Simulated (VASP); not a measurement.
# Cd on the Tm site in a supercell of TmSb, part 4 of 5

How easily does Cd on the Tm site form in TmSb? The host is relaxed first, then a supercell is run with and without the defect. The start is a cell from a database of measured crystal structures.

VASP 6.6.1, plane waves and PAW; the level of theory is named at each step.

Still holding for the runs below: The k-mesh is coarse for a metal.

So far. Step 5 (Reference Tm): The run ended after 4 ionic steps, 0.021 eV below its first step, once forces and stress met EDIFFG = -0.02. Step 5 (Reference Tm): Energy at zero smearing: -9.79486 eV.

The database entry behind the starting cell differs from later determinations by our own check (an axis about 0.4 % long against later determinations), so it need not match the best structure at ambient conditions.

### 6. Reference Sb

This step: PBEsol; plane waves and PAW (Sb) (VASP 6.6.1).

System of this step: Sb. It takes space group R-3m (No. 166, trigonal). The conventional cell has a = 4.345 Å, b = 4.345 Å, c = 11.243 Å, α = 90.00°, β = 90.00°, γ = 120.00°. Nearest to Sb lie 3 Sb at 2.92 Å.

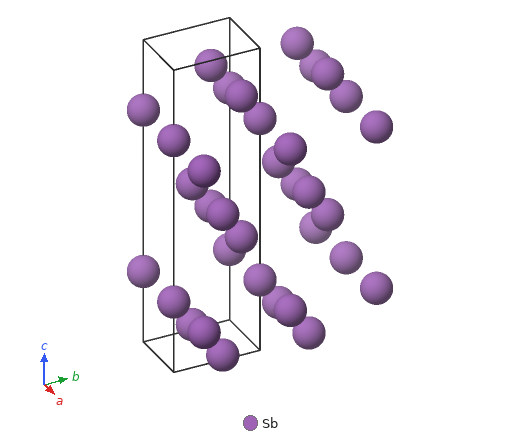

The cell of this step (antimony purple). 2×2×1 conventional cells are drawn. Some periodic images of atoms are drawn too.

Sb is not exchanged here; its energy serves the host's formation enthalpy.

Input file INCAR:

```
SYSTEM = Sb
PREC = Normal
ENCUT = 300
EDIFF = 1E-05
NELM = 120
ISMEAR = 0
SIGMA = 0.1
LREAL = Auto
ALGO = Fast
GGA = PS
NBANDS = 11
LORBIT = 11
LWAVE = .FALSE.
LCHARG = .FALSE.
KPAR = 4
IBRION = 2
NSW = 25
ISIF = 3
EDIFFG = -0.02
POTIM = 0.4
```

Input file POSCAR:

```
Sb
1.0
    3.9521431270     -2.1727090702      0.0000000000
    3.9521431270      2.1727090702      0.0000000000
    2.7576862078      0.0000000000      3.5686505544
Sb
2
Direct
    0.7670000000      0.7670000000      0.7670000000
    0.2330000000      0.2330000000      0.2330000000
```

Input file KPOINTS:

```
Automatic mesh
0
Gamma
8 8 8
0 0 0
```

The projector-augmented-wave data sets are Sb (PBE family, release 64).

On the command line:

```
> mpirun -np 4 vasp_std
```

The log of the run:

```text
[banner, memory and clock lines left out]
running    4 mpi-ranks, on    1 nodes
 distrk:  each k-point on    1 cores,    4 groups
 distr:  one band on    1 cores,    1 groups

 POSCAR found type information on POSCAR Sb
 POSCAR found :  1 types and       2 ions
 [... a notice as in an earlier step ...]

 [... a notice as in an earlier step ...]

 LDA part: xc-table for (Slater+PW92), standard interpolation
 POSCAR, INCAR and KPOINTS ok, starting setup
 FFT: planning ... GRIDC
 FFT: planning ... GRID_SOFT
 FFT: planning ... GRID
 WAVECAR not read
 entering main loop
       N       E                     dE             d eps       ncg     rms          rms(c)
DAV:   1     0.221630267754E+02    0.22163E+02   -0.26664E+03  1430   0.457E+02
DAV:   2    -0.789164942826E+01   -0.30055E+02   -0.28983E+02  1938   0.928E+01
DAV:   3    -0.912232072327E+01   -0.12307E+01   -0.12245E+01  1718   0.206E+01
DAV:   4    -0.913189629250E+01   -0.95756E-02   -0.95749E-02  1592   0.226E+00
DAV:   5    -0.913200160792E+01   -0.10532E-03   -0.10532E-03  1649   0.243E-01    0.286E+00
RMM:   6    -0.912157365393E+01    0.10428E-01   -0.17284E-03  1430   0.287E-01    0.171E+00
RMM:   7    -0.911534944010E+01    0.62242E-02   -0.56959E-03  1430   0.518E-01    0.551E-02
RMM:   8    -0.911543028736E+01   -0.80847E-04   -0.56175E-04  1432   0.200E-01    0.208E-02
RMM:   9    -0.911544932558E+01   -0.19038E-04   -0.11474E-04  1418   0.891E-02    0.786E-03
RMM:  10    -0.911545060547E+01   -0.12799E-05   -0.20536E-05  1007   0.380E-02
   1 F= -.91154506E+01 E0= -.91148111E+01  d E =-.911545E+01
 curvature:   0.00 expect dE= 0.000E+00 dE for cont linesearch  0.000E+00
 trial: gam= 0.00000 g(F)=  0.225E-02 g(S)=  0.273E-02 ort = 0.000E+00 (trialstep = 0.100E+01)
 search vector abs. value=  0.498E-02
 bond charge predicted
       N       E                     dE             d eps       ncg     rms          rms(c)
DAV:   1    -0.912110086976E+01   -0.56515E-02   -0.10070E-01  1553   0.149E+00    0.194E-01
RMM:   2    -0.911956376936E+01    0.15371E-02   -0.20238E-03  1430   0.309E-01    0.119E-01
RMM:   3    -0.911873663041E+01    0.82714E-03   -0.14504E-03  1430   0.202E-01    0.175E-02
RMM:   4    -0.911874394196E+01   -0.73116E-05   -0.99116E-05  1430   0.733E-02
   2 F= -.91187439E+01 E0= -.91180153E+01  d E =-.329334E-02
[...]
3 F= -.91191654E+01 E0= -.91183976E+01  d E =-.371482E-02
[...]
4 F= -.91208902E+01 E0= -.91200626E+01  d E =-.172478E-02
[...]
5 F= -.91209750E+01 E0= -.91201359E+01  d E =-.180955E-02
[...]
6 F= -.91209773E+01 E0= -.91201361E+01  d E =-.181185E-02
 curvature:  -0.82 expect dE=-0.831E-04 dE for cont linesearch -0.934E-07
 trial: gam= 0.07045 g(F)=  0.194E-05 g(S)=  0.990E-04 ort = 0.194E-04 (trialstep = 0.115E+01)
 search vector abs. value=  0.120E-03
 bond charge predicted
       N       E                     dE             d eps       ncg     rms          rms(c)
DAV:   1    -0.912108791658E+01   -0.11099E-03   -0.23581E-03  1583   0.249E-01    0.229E-02
RMM:   2    -0.912107435862E+01    0.13558E-04   -0.74514E-05  1423   0.601E-02    0.141E-02
RMM:   3    -0.912106621182E+01    0.81468E-05   -0.17373E-05  1125   0.251E-02
   7 F= -.91210662E+01 E0= -.91202359E+01  d E =-.889357E-04
 trial-energy change:   -0.000089  1 .order   -0.000087   -0.000118   -0.000056
 step:   2.1805(harm=  2.1805)  dis= 0.00072  next Energy=    -9.121089 (dE=-0.112E-03)
 reached required accuracy - stopping structural energy minimisation
```

Elapsed: 10 s, on 4 MPI ranks of Intel Xeon Platinum 8259CL at 2.50GHz (Skylake/Cascade Lake), shared host; peak memory 0.52 GiB.

Parts of OUTCAR (step 6):

```text
   k-points           NKPTS =     65   k-points in BZ     NKDIM =     65   number of bands    NBANDS=     11

   ENCUT  =  300.0 eV  22.05 Ry    4.70 a.u.   6.37  6.37  6.37*2*pi/ulx,y,z

   NELECT =      10.0000    total number of electrons

 E-fermi :   7.1724

 k-point     1 :       0.0000    0.0000    0.0000
  band No.  band energies     occupation
      1      -5.5648      2.00000
      2       2.3591      2.00000
      3       5.1800      2.00000
      4       5.3272      2.00000
      5       5.3272      2.00000
      6       9.3425      0.00000
      7       9.8948      0.00000
      8       9.8948      0.00000
      9      12.1123      0.00000
     10      12.1123      0.00000
    ...

  Total       -0.0276875      0.0084930      0.0044397      0.0000000      0.0000000     -0.0121099
  in kB       -0.7359452      0.2257465      0.1180085      0.0000000      0.0000000     -0.3218862
  external PRESSURE =      -0.1307301 kB  Pullay stress =       0.0000000 kB

 POSITION                                       TOTAL-FORCE (eV/Angst)
 -----------------------------------------------------------------------------------
      8.07535      0.00000      2.70289         0.002873      0.000000      0.000962
      2.47870      0.00000      0.82964        -0.002873     -0.000000     -0.000962
 -----------------------------------------------------------------------------------
    total drift:                                0.000000      0.000000      0.000000

  FREE ENERGIE OF THE ION-ELECTRON SYSTEM (eV)
  ---------------------------------------------------
  free  energy   TOTEN  =        -9.1210662118 eV

  energy  without entropy=       -9.1194055428  energy(sigma->0) =       -9.12023588

[... 1 part as in an earlier step ...]

[... 15 further parts left out ...]
```

CONTCAR:

```
Sb
   1.00000000000000
     3.9148881428277580   -2.1657126143149701   -0.0082098849445418
     3.9148881428277580    2.1657126143149701   -0.0082098849445418
     2.7242775577993301    0.0000000000000000    3.5489490682486693
  Sb
     2
Direct
     0.7651422922201928    0.7651422922201928    0.7651422922201928
     0.2348577077798072    0.2348577077798072    0.2348577077798072
```

The run keeps the 12 symmetry operations of its start, so it cannot find a distortion of lower symmetry.

The steps of the relaxation:

| step | energy less that of the first step (eV) | largest force (eV/Å) | pressure (GPa) | volume (Å³) |
| --- | --- | --- | --- | --- |
| 1 | 0.0000 | 0.1707 | -0.56 | 61.29 |
| 2 | -0.0033 | 0.1487 | 0.09 | 60.53 |
| 3 | -0.0037 | 0.1270 | 0.33 | 60.16 |
| 4 | -0.0054 | 0.0257 | 0.06 | 60.29 |
| 5 | -0.0055 | 0.0021 | -0.02 | 60.32 |
| 6 | -0.0055 | 0.0050 | -0.04 | 60.33 |
| 7 | -0.0056 | 0.0030 | -0.01 | 60.28 |

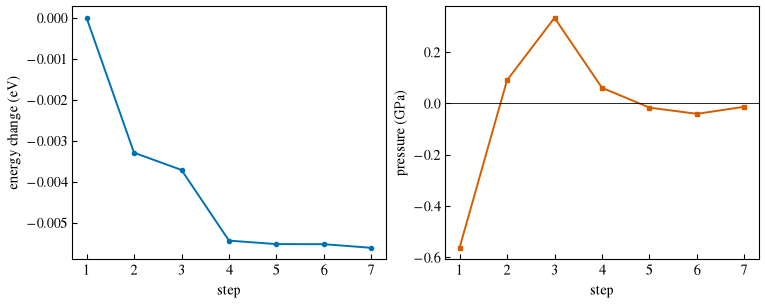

Energy and pressure along the relaxation.

| conventional cell, symmetrised | before | after | change |
| --- | --- | --- | --- |
| a (Å) | 4.345 | 4.331 | -0.3 % |
| b (Å) | 4.345 | 4.331 | -0.3 % |
| c (Å) | 11.243 | 11.130 | -1.0 % |
| volume (Å³/atom) | 30.64 | 30.14 | -1.6 % |

The atoms that moved most (Å, as changes of fractional coordinates times the final cell):

| atom | dx | dy | dz | length |
| --- | --- | --- | --- | --- |
| Sb1 | -0.020 | 0.000 | -0.007 | 0.021 |
| Sb2 | 0.020 | 0.000 | 0.007 | 0.021 |

The relaxed structure:

```
Sb
1.0
     3.91489   -2.16571   -0.00821
     3.91489    2.16571   -0.00821
     2.72428    0.00000    3.54895
Sb
2
Direct
  0.76514 0.76514 0.76514
  0.23486 0.23486 0.23486
```

Numbers from this step:

* electronic cycles: 29
* electrons: 10
* free energy (TOTEN): -9.121 eV
* energy at zero smearing: -9.120 eV
* Fermi energy: 7.172 eV

The run ended after 7 ionic steps, 0.006 eV below its first step, once forces and stress met EDIFFG = -0.02.

Energy at zero smearing: -9.12024 eV.

(Part 4 of 5 ends here.)

[Lines on the potential files, build, host, timing and source positions are cut from VASP's logs without a mark.]

[Logs are printed without paths, hosts, clocks, repeated set-up lines and the standing remarks that a program may print on its own settings, such as how far it seeks lower states.]

[Hosts, paths, dates, database ids (printed as entryN), source tags and the programs' standing remarks are cut or masked in the printed files.]

[Runs that stopped without an error message from VASP are left out.]

[In band tables of VASP the shares of atoms and orbitals are scaled to a sum of 1 inside the atoms' spheres.]
